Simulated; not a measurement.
# The band structure of CaI₂

A single layer of CaI₂ with a hexagonal cell, 3.5 Å from its lowest to its highest nuclei; a = 4.541 Å in the plane. The plot shows bands taken from a PBE calculation by the program (a plane-wave cutoff of 420 eV and 7 × 7 × 1 k-points). Zero is the top of the valence band.

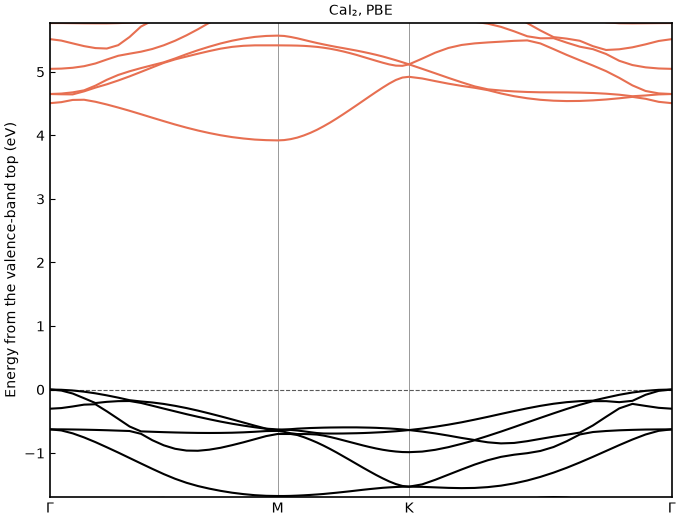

On the lines shown, the highest filled state is at Γ, the lowest empty one at M. The gap between them is 3.92 eV and indirect; the smallest vertical gap is 4.41 eV, between M and Γ (about 35 % of the way from M). Gaps from PBE tend to fall short of measured ones, often by a third or more. Spin–orbit coupling is left out.

| point | highest filled (eV) | lowest empty (eV) | difference (eV) |
| --- | --- | --- | --- |
| Γ | 0.00 | 4.51 | 4.51 |
| M | −0.63 | 3.92 | 4.55 |
| K | −0.64 | 4.92 | 5.56 |

Cost of the run (SCF and bands, PBE, CaI2, 3 atoms, k-mesh 7×7×1, cutoff 420 eV): 4.4 s of wall time on 4 threads of Arm Neoverse V2, shared host.
